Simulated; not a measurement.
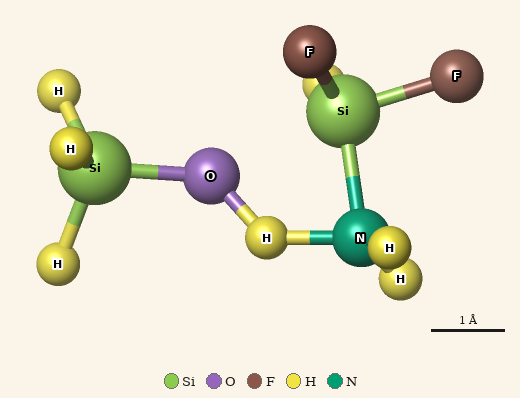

Fig. 1: The input geometry (ball-and-stick view, seen at a tilt). Bond lengths as drawn: F–Si 1.60 to 1.63 Å, H–N 1.01 to 1.31 Å, H–O 1.19 Å, H–Si 1.44 to 1.47 Å, N–Si 1.82 Å and O–Si 1.62 Å.

**Si$_{2}$NH$_{7}$OF$_{2}$: geometry relaxation**

- system: Si$_{2}$NH$_{7}$OF$_{2}$
- method: RKS PBE0-D4/def2-SVP

The input holds or restrains some coordinates. Figures and captions count atoms from 1; the log counts them from 0 in places.

### The input
```yaml
crystal:
  periodic: [false, false, false]
  atoms:
    - {symbol: Si, position_ang: [-0.402200, 1.296200, 0.430200]}
    - {symbol: O, position_ang: [-0.098300, -0.479000, -0.478300]}
    - {symbol: Si, position_ang: [-0.657400, -1.935700, -0.906700]}
    - {symbol: F, position_ang: [-0.384200, 2.728600, 1.217700]}
    - {symbol: F, position_ang: [-1.171100, 0.514700, 1.592800]}
    - {symbol: H, position_ang: [-0.979200, 1.741500, -0.806200]}
    - {symbol: H, position_ang: [0.968400, -0.151100, -0.067700]}
    - {symbol: N, position_ang: [1.371800, 0.920900, 0.560300]}
    - {symbol: H, position_ang: [-1.906000, -1.746600, -1.641100]}
    - {symbol: H, position_ang: [0.400500, -2.493200, -1.756700]}
    - {symbol: H, position_ang: [-0.854900, -2.764800, 0.283300]}
    - {symbol: H, position_ang: [1.718400, 0.824600, 1.506900]}
    - {symbol: H, position_ang: [1.994200, 1.543800, 0.065600]}
basis:
  gaussian: {orbitals: def2-SVP}
hamiltonian: {xc: pbe0, dispersion: d4}
relax: {f_tol: 0.04, max_steps: 150, escape_saddle: false, constraints: [{distance: [0, 7]}, {distance: [1, 6]}, {distance: [0, 1]}, {distance: [6, 7]}]}
```

Machine: 4 CPU threads, shared host.

Command:
```bash
dft run in.yaml --threads 4 --pin off --events-out ev --progress --plain --max-ram 46080MiB --backend cpu
```

### Log
```
Functional definition: PBE0
  name "PBE0"
  cite "Adamo & Barone, J. Chem. Phys. 110, 6158 (1999) doi:10.1063/1.478522"
  cite "Perdew, Burke & Ernzerhof, Phys. Rev. Lett. 77, 3865 (1996) doi:10.1103/PhysRevLett.77.3865"
  parent pbe
  parameter a = 0.25
  parameter kappa = 0.804
  parameter beta = 0.06672455060314922
  exchange = (1 - a)*pbe_x(kappa = kappa, mu = beta*pi^2/3) + a*exact_x
  correlation = pbe_c(beta = beta)
1296 factors; integrals over basis functions are off by at most 4.1e-4 eV
mean field evaluation 1: about -24808.8199 eV, gradient 6.8e1 eV
mean field evaluation 2: about -24802.0800 eV, gradient 9.1e1 eV
mean field evaluation 4: about -24816.5072 eV, gradient 3.8e0 eV
mean field evaluation 8: about -24816.5455 eV, gradient 1.1e-1 eV
mean field evaluation 16: about -24816.5455 eV, gradient 2.3e-5 eV
mean field -24816.54550969 eV, -911.9912262225 hartree, gradient 2.3e-5 eV, S^2 0.000000; 0 other end points of the search recorded, 0 dependent functions left out
the calculation of the forces begins
reference -24816.54553923 eV, -911.9912273081 hartree; 34, 34 occupied and 93, 93 virtual orbitals, 1296 factors
relax step   1: F+E_penalty+E_count = -24816.78880758 eV  Δ(F+E_penalty+E_count) = +0.000e0 eV  max|allowed force component| = 9.279e-1 eV/Å  Δτ_max = 0.0000 Å  (26 SCF iters, accepted)
  distance Si 0 - N 7 held at 1.817925 Å   reaction = -2.1628e-2 eV/Å
  distance O 1 - H 6 held at 1.189100 Å   reaction = +8.0603e-1 eV/Å
  distance Si 0 - O 1 held at 2.017192 Å   reaction = +6.2081e-1 eV/Å
  distance H 6 - N 7 held at 1.306254 Å   reaction = +4.9929e-1 eV/Å
these checks for a lower state are left out or cut short: starts, cluster_reference, orbital_swaps, neighbouring_geometries, increment
1296 factors; integrals over basis functions are off by at most 4.4e-4 eV
mean field -24816.68060653 eV, -911.9961909396 hartree, gradient 8.0e-6 eV, S^2 0.000000; 0 other end points of the search recorded, 0 dependent functions left out
[... from here on the field's lines of each further geometry are left out, up to the last ...]
relax step   2: F+E_penalty+E_count = -24816.92219297 eV  Δ(F+E_penalty+E_count) = -1.334e-1 eV  max|allowed force component| = 5.833e-1 eV/Å  Δτ_max = 0.1024 Å  (29 SCF iters, accepted)
relax step   3: F+E_penalty+E_count = -24816.94566476 eV  Δ(F+E_penalty+E_count) = -2.347e-2 eV  max|allowed force component| = 2.131e-1 eV/Å  Δτ_max = 0.0480 Å  (29 SCF iters, accepted)
relax step   4: F+E_penalty+E_count = -24816.95658284 eV  Δ(F+E_penalty+E_count) = -1.092e-2 eV  max|allowed force component| = 1.138e-1 eV/Å  Δτ_max = 0.0670 Å  (28 SCF iters, accepted)
relax step   5: F+E_penalty+E_count = -24816.96205153 eV  Δ(F+E_penalty+E_count) = -5.469e-3 eV  max|allowed force component| = 1.260e-1 eV/Å  Δτ_max = 0.1398 Å  (28 SCF iters, accepted)
relax step   6: F+E_penalty+E_count = -24816.96447719 eV  Δ(F+E_penalty+E_count) = -2.426e-3 eV  max|allowed force component| = 1.272e-1 eV/Å  Δτ_max = 0.0435 Å  (29 SCF iters, accepted)
relax step   7: F+E_penalty+E_count = -24816.97192439 eV  Δ(F+E_penalty+E_count) = -7.447e-3 eV  max|allowed force component| = 4.168e-2 eV/Å  Δτ_max = 0.1032 Å  (28 SCF iters, accepted)
relax step   8: F+E_penalty+E_count = -24816.97298614 eV  Δ(F+E_penalty+E_count) = -1.062e-3 eV  max|allowed force component| = 2.474e-1 eV/Å  Δτ_max = 0.1991 Å  (26 SCF iters, accepted)
relax step   9: F+E_penalty+E_count = -24816.97735444 eV  Δ(F+E_penalty+E_count) = -4.368e-3 eV  max|allowed force component| = 6.407e-2 eV/Å  Δτ_max = 0.0425 Å  (29 SCF iters, accepted)
the calculation of the forces begins
reference -24816.73129291 eV, -911.9980536299 hartree; 34, 34 occupied and 93, 93 virtual orbitals, 1296 factors
relax step  10: F+E_penalty+E_count = -24816.97828864 eV  Δ(F+E_penalty+E_count) = -9.342e-4 eV  max|allowed force component| = 1.650e-2 eV/Å  Δτ_max = 0.0355 Å  (29 SCF iters, accepted)
  distance Si 0 - N 7 held at 1.817925 Å   reaction = -4.0069e-1 eV/Å
  distance O 1 - H 6 held at 1.189100 Å   reaction = +1.9374e-1 eV/Å
  distance Si 0 - O 1 held at 2.017192 Å   reaction = +3.6440e-2 eV/Å
  distance H 6 - N 7 held at 1.306254 Å   reaction = -2.7669e-2 eV/Å
1296 factors; integrals over basis functions are off by at most 6.0e-4 eV
mean field evaluation 96: about -24816.7313 eV, gradient 2.9e-5 eV
```

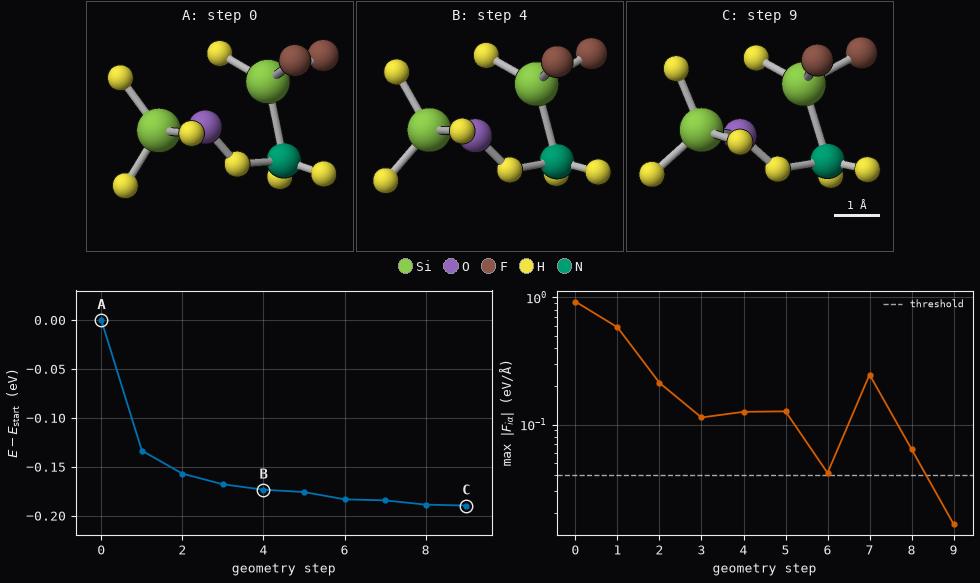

Fig. 2: Frames of the restrained relaxation (ball-and-stick view, seen at a tilt) above the curves, on which the letters mark them (the first geometry is step 0 here and step 1 in the log).

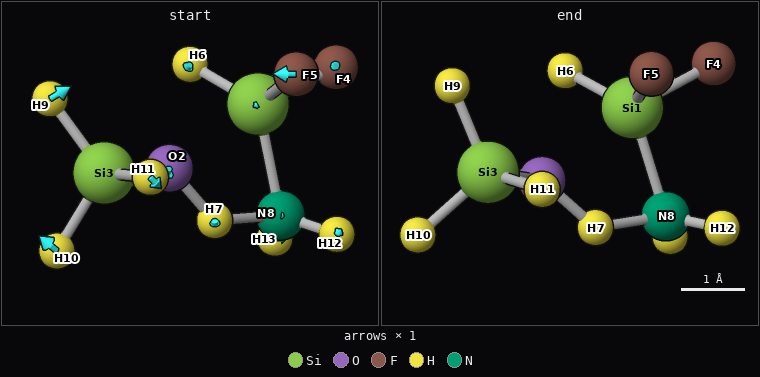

Fig. 3: Before (left) and after (right) the restrained relaxation, at one scale (ball-and-stick view, seen at a tilt). The teal arrows give the displacements, at true length. The largest move after the best rigid fit is that of H10, 0.44 Å. By element the largest moves are H 0.44 Å, F 0.41 Å, O 0.31 Å, Si 0.11 Å, N 0.08 Å. Among the contacts that change: O2–Si3 1.618 → 1.672 Å, Si1–H6 1.435 → 1.473 Å, Si3–H11 1.464 → 1.494 Å, Si1–F5 1.598 → 1.628 Å. Among the angles that change: O2–Si3–H10 104.3° → 108.8°, F5–Si1–H6 125.8° → 121.6°, F5–Si1–N8 108.5° → 111.1°. After 9 geometry steps the energy has fallen by 0.189 eV. The largest force component left free by the constraints goes from 0.93 to 0.016 eV/Å. (Atoms are counted from 1 in the order of the input.)

```
mean field -24816.73126330 eV, -911.9980525418 hartree, gradient 7.8e-6 eV, S^2 0.000000; 1 other end points of the search recorded, 0 dependent functions left out
the calculation of the forces begins
reference -24816.73129291 eV, -911.9980536299 hartree; 34, 34 occupied and 93, 93 virtual orbitals, 1296 factors
Total energy: -24816.97831825 eV, -912.0071316437 hartree
Atom 0 at    -0.367291     1.253535     0.334338 Å, force    -0.379775     0.041222    -0.098376 eV/Å
Atom 1 at     0.126606    -0.416112    -0.684195 Å, force     0.150610     0.076906     0.115422 eV/Å
Atom 2 at    -0.644088    -1.890124    -0.857837 Å, force     0.016496     0.011793     0.002646 eV/Å
Atom 3 at    -0.497459     2.619672     1.236613 Å, force     0.000037    -0.002937    -0.000956 eV/Å
Atom 4 at    -1.296627     0.299213     1.269724 Å, force    -0.010431    -0.005608     0.010288 eV/Å
Atom 5 at    -0.854056     1.787397    -0.949451 Å, force     0.000599     0.005369    -0.001943 eV/Å
Atom 6 at     1.114672    -0.085473    -0.111164 Å, force    -0.166520    -0.070781    -0.115868 eV/Å
Atom 7 at     1.398843     0.946903     0.636996 Å, force     0.392541    -0.046092     0.084486 eV/Å
Atom 8 at    -2.059263    -1.644472    -1.257547 Å, force    -0.002383     0.001788     0.003729 eV/Å
Atom 9 at     0.045554    -2.671295    -1.928057 Å, force    -0.003592    -0.000174    -0.000817 eV/Å
Atom 10 at    -0.608068    -2.684761     0.406884 Å, force     0.000832    -0.002687     0.000181 eV/Å
Atom 11 at     1.612881     0.821161     1.627008 Å, force    -0.002267    -0.004879     0.007774 eV/Å
Atom 12 at     2.028296     1.664256     0.276788 Å, force     0.003854    -0.003920    -0.006567 eV/Å
Dipole moment:     0.733215    -0.083056    -0.069013 e Å
```

### Trajectory as extended XYZ (Å, eV, eV/Å), 10 frames, from step=1 to step=10
```
13
Properties=species:S:1:pos:R:3:forces:R:3 step=1 energy=-24816.78881
Si   -0.4022    1.2962    0.4302    0.5046   0.0625   0.4020
O    -0.0983   -0.4790   -0.4783    0.7329   1.6965   0.4990
Si   -0.6574   -1.9357   -0.9067   -0.1199  -0.5883  -0.1682
F    -0.3842    2.7286    1.2177    0.0946   0.4564  -0.0454
F    -1.1711    0.5147    1.5928   -0.5971  -0.7270   0.4681
H    -0.9792    1.7415   -0.8062   -0.3645   0.1588  -0.7048
H     0.9684   -0.1511   -0.0677   -0.2104   0.1472   0.0133
N     1.3718    0.9209    0.5603    0.2236  -0.4108  -0.2603
H    -1.9060   -1.7466   -1.6411   -0.5602  -0.1147  -0.3330
H     0.4005   -2.4932   -1.7567    0.2125  -0.5063  -0.3935
H    -0.8549   -2.7648    0.2833   -0.1781  -0.5191   0.3659
H     1.7184    0.8246    1.5069    0.0053   0.0408   0.3597
H     1.9942    1.5438    0.0656    0.2568   0.3041  -0.2027
13
Properties=species:S:1:pos:R:3:forces:R:3 step=2 energy=-24816.92219
Si   -0.3861    1.3067    0.4507   -0.0693   0.2514   0.0058
O    -0.0797   -0.4585   -0.4762    0.5558   0.6704   0.2432
Si   -0.6553   -1.9328   -0.9116   -0.1841  -0.5833  -0.1709
F    -0.3829    2.7513    1.2253    0.0599   0.1567  -0.0358
F    -1.1749    0.4944    1.5942   -0.2922  -0.3462   0.2305
H    -0.9727    1.7379   -0.8173   -0.1346   0.0615  -0.1686
H     0.9803   -0.1223   -0.0551   -0.1246   0.0186  -0.0538
N     1.3918    0.9472    0.5718    0.3069  -0.2284  -0.0833
H    -1.9314   -1.7812   -1.6553   -0.1302   0.0380  -0.0718
H     0.3587   -2.5781   -1.7958    0.0151  -0.0658  -0.0539
H    -0.8859   -2.8164    0.2632   -0.0211  -0.0778   0.1054
H     1.7277    0.8660    1.5299   -0.0139   0.0264   0.0915
H     2.0103    1.5856    0.0764    0.0323   0.0785  -0.0382
13
Properties=species:S:1:pos:R:3:forces:R:3 step=3 energy=-24816.94566
Si   -0.3788    1.3042    0.4517   -0.3688   0.1188  -0.0927
O    -0.0522   -0.4543   -0.4811    0.3880   0.1244   0.0429
Si   -0.6579   -1.9388   -0.9105   -0.1227  -0.2131  -0.0637
F    -0.3853    2.7503    1.2285    0.0416   0.0053  -0.0066
F    -1.1868    0.4630    1.5754   -0.0883  -0.0508   0.0551
H    -0.9763    1.7421   -0.8233   -0.0246  -0.0095   0.0357
H     1.0067   -0.1156   -0.0591   -0.1933  -0.0145  -0.0570
N     1.4012    0.9560    0.5752    0.3894  -0.0798   0.0259
H    -1.9453   -1.7659   -1.6495    0.0259   0.0326   0.0361
H     0.3308   -2.6144   -1.8103   -0.0285   0.0267   0.0277
H    -0.8928   -2.8230    0.2738    0.0100   0.0442  -0.0126
H     1.7245    0.8843    1.5410   -0.0039   0.0148  -0.0162
H     2.0123    1.6121    0.0883   -0.0248   0.0008   0.0254
13
Properties=species:S:1:pos:R:3:forces:R:3 step=4 energy=-24816.95658
Si   -0.3741    1.2782    0.4391   -0.3848   0.1286  -0.0655
O     0.0033   -0.4708   -0.4923    0.3053   0.2003   0.0552
Si   -0.6655   -1.9356   -0.9076    0.0078  -0.1138   0.0169
F    -0.4084    2.7232    1.2207    0.0186  -0.0258  -0.0110
F    -1.1970    0.4227    1.5419   -0.0665  -0.0479   0.0575
H    -0.9709    1.7102   -0.8368   -0.0225  -0.0006   0.0019
H     1.0497   -0.1024   -0.0641   -0.1419  -0.0827  -0.0315
N     1.4119    0.9719    0.5848    0.3338  -0.1257  -0.0070
H    -1.9584   -1.7105   -1.6143   -0.0326   0.0360   0.0040
H     0.2776   -2.6442   -1.8268   -0.0126   0.0024   0.0022
H    -0.9017   -2.8029    0.2865   -0.0037   0.0131  -0.0033
H     1.7293    0.9040    1.5523   -0.0239  -0.0181   0.0145
H     2.0041    1.6560    0.1166    0.0230   0.0342  -0.0339
13
Properties=species:S:1:pos:R:3:forces:R:3 step=5 energy=-24816.96205
Si   -0.3696    1.2379    0.4135   -0.4068   0.0728  -0.0597
O     0.1059   -0.4861   -0.5198    0.0279  -0.0529   0.0027
Si   -0.6615   -1.9245   -0.8980   -0.0013   0.1260   0.0062
F    -0.4540    2.6755    1.2118    0.0044  -0.1027  -0.0376
F    -1.2174    0.3510    1.4792    0.0390   0.0000  -0.0313
H    -0.9678    1.6653   -0.8646    0.0012  -0.0108   0.0044
H     1.1328   -0.0961   -0.0642   -0.1933   0.0089  -0.0205
N     1.4226    0.9932    0.5958    0.5204  -0.0098   0.0669
H    -1.9800   -1.6015   -1.5295    0.0877  -0.0103   0.0076
H     0.1873   -2.6970   -1.8634   -0.0570   0.0677   0.0710
H    -0.9112   -2.7650    0.3116    0.0528  -0.0056  -0.0028
H     1.7186    0.9295    1.5716   -0.0320  -0.0074  -0.0234
H     1.9942    1.7177    0.1561   -0.0432  -0.0759   0.0164
13
Properties=species:S:1:pos:R:3:forces:R:3 step=6 energy=-24816.96448
Si   -0.3687    1.2450    0.4084   -0.4175   0.0346  -0.0605
O     0.0928   -0.4810   -0.5282    0.0879   0.0798   0.0552
Si   -0.6711   -1.9222   -0.8903    0.1272   0.0568  -0.0444
F    -0.4491    2.6762    1.2150   -0.0049  -0.0564  -0.0317
F    -1.2174    0.3538    1.4695    0.0107   0.0032  -0.0025
H    -0.9648    1.6765   -0.8693    0.0083   0.0054   0.0089
H     1.1179   -0.0957   -0.0647   -0.1599  -0.0371  -0.0369
N     1.4211    0.9885    0.5976    0.4560  -0.0507   0.0400
H    -1.9816   -1.6088   -1.5378    0.0177  -0.0281   0.0827
H     0.1792   -2.6845   -1.8574   -0.0243   0.0194   0.0157
H    -0.8698   -2.7734    0.3222   -0.0484   0.0367  -0.0162
H     1.7084    0.9207    1.5756   -0.0197  -0.0050  -0.0237
H     2.0031    1.7048    0.1596   -0.0331  -0.0587   0.0135
13
Properties=species:S:1:pos:R:3:forces:R:3 step=7 energy=-24816.97192
Si   -0.3684    1.2469    0.3836   -0.4020   0.0271  -0.0980
O     0.1050   -0.4536   -0.5927    0.1506   0.1433   0.1089
Si   -0.6578   -1.9085   -0.8819   -0.0099  -0.0253  -0.0071
F    -0.4671    2.6525    1.2268   -0.0030   0.0086   0.0199
F    -1.2435    0.3284    1.4011    0.0237  -0.0035  -0.0172
H    -0.9277    1.7189   -0.8940   -0.0106   0.0063  -0.0250
H     1.1152   -0.0921   -0.0802   -0.1452  -0.0288  -0.0867
N     1.4148    0.9756    0.6102    0.3819  -0.1248   0.0739
H    -2.0133   -1.6323   -1.4424    0.0066   0.0059   0.0194
H     0.1403   -2.6811   -1.8807    0.0005  -0.0026  -0.0023
H    -0.7888   -2.7276    0.3597    0.0012  -0.0078   0.0086
H     1.6736    0.8854    1.5933    0.0117   0.0074   0.0108
H     2.0176    1.6874    0.1974   -0.0057  -0.0057  -0.0053
13
Properties=species:S:1:pos:R:3:forces:R:3 step=8 energy=-24816.97299
Si   -0.3655    1.2481    0.3280   -0.4862   0.0012  -0.0071
O     0.1435   -0.4112   -0.7001    0.0455  -0.0030   0.1114
Si   -0.6414   -1.8847   -0.8572   -0.1407   0.0047   0.0382
F    -0.5063    2.6052    1.2454   -0.0098  -0.0504  -0.0381
F    -1.2933    0.2751    1.2570    0.1022   0.1137  -0.0984
H    -0.8595    1.7895   -0.9525    0.0197  -0.0100   0.0385
H     1.1249   -0.0784   -0.1170   -0.1428  -0.0794  -0.1037
N     1.4015    0.9521    0.6366    0.4896  -0.0327   0.1770
H    -2.0726   -1.6394   -1.2525    0.2474  -0.0099   0.0386
H     0.0440   -2.6816   -1.9267   -0.0551   0.0523   0.0912
H    -0.6218   -2.6647    0.4272    0.0411   0.0639  -0.1472
H     1.6077    0.8218    1.6313   -0.0192   0.0227  -0.1450
H     2.0388    1.6683    0.2805   -0.0916  -0.0729   0.0445
13
Properties=species:S:1:pos:R:3:forces:R:3 step=9 energy=-24816.97735
Si   -0.3676    1.2542    0.3405   -0.4355  -0.0172  -0.0357
O     0.1237   -0.4190   -0.6736    0.1338   0.0492   0.0907
Si   -0.6454   -1.8931   -0.8616   -0.0075   0.0386   0.0306
F    -0.4941    2.6229    1.2403    0.0027  -0.0188  -0.0143
F    -1.2860    0.2980    1.2899    0.0430   0.0570  -0.0474
H    -0.8720    1.7826   -0.9396    0.0110  -0.0060   0.0056
H     1.1163   -0.0847   -0.1106   -0.1803  -0.0631  -0.0957
N     1.4014    0.9523    0.6307    0.4406  -0.0425   0.1249
H    -2.0528   -1.6412   -1.2900    0.0272  -0.0087   0.0029
H     0.0673   -2.6776   -1.9143   -0.0094   0.0058  -0.0036
H    -0.6432   -2.6888    0.4045    0.0097   0.0142  -0.0184
H     1.6195    0.8296    1.6218   -0.0047   0.0112  -0.0589
H     2.0329    1.6648    0.2621   -0.0307  -0.0197   0.0193
13
Properties=species:S:1:pos:R:3:forces:R:3 step=10 energy=-24816.97829
Si   -0.3673    1.2535    0.3343   -0.3798   0.0412  -0.0984
O     0.1266   -0.4161   -0.6842    0.1506   0.0769   0.1154
Si   -0.6441   -1.8901   -0.8578    0.0165   0.0118   0.0026
F    -0.4975    2.6197    1.2366    0.0000  -0.0029  -0.0010
F    -1.2966    0.2992    1.2697   -0.0104  -0.0056   0.0103
H    -0.8541    1.7874   -0.9495    0.0006   0.0054  -0.0019
H     1.1147   -0.0855   -0.1112   -0.1665  -0.0708  -0.1159
N     1.3988    0.9469    0.6370    0.3925  -0.0461   0.0845
H    -2.0593   -1.6445   -1.2575   -0.0024   0.0018   0.0037
H     0.0456   -2.6713   -1.9281   -0.0036  -0.0002  -0.0008
H    -0.6081   -2.6848    0.4069    0.0008  -0.0027   0.0002
H     1.6129    0.8212    1.6270   -0.0023  -0.0049   0.0078
H     2.0283    1.6643    0.2768    0.0039  -0.0039  -0.0066
```

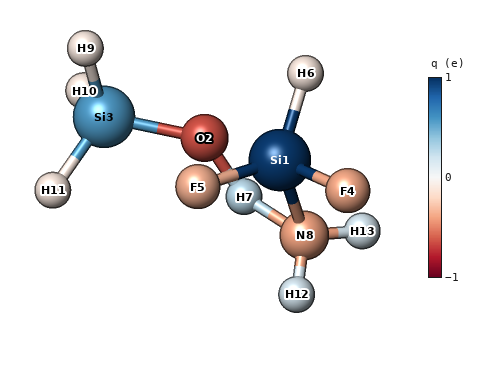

Fig. 4: Mulliken charges, as the colour of each atom (ball-and-stick view, seen at a tilt; atoms are numbered from 1 in the order of the input; Mulliken charges depend strongly on the basis). By element: Si +0.57 to +0.96, O −0.63, F −0.38 to −0.35, H −0.10 to +0.27 and N −0.39 e.

### Summary

| quantity | value |
| --- | --- |
| outcome | converged under the restraints of the input |
| total energy | −24816.9783 eV |
| mean-field energy | −24816.7313 eV |
| dispersion energy | −0.2470 eV |
| SCF solution under orbital rotations | stable |
| largest force (length of the vector) at the end, held atoms and coordinates included | 0.404 eV/Å |
| dipole moment | 3.56 D |
| wall time | 21 s (CPU time 64 s) |
| peak memory | 0.38 GiB |

Hardware: 4 threads of AMD EPYC 7R13. The machine was shared, and the program was a development build.
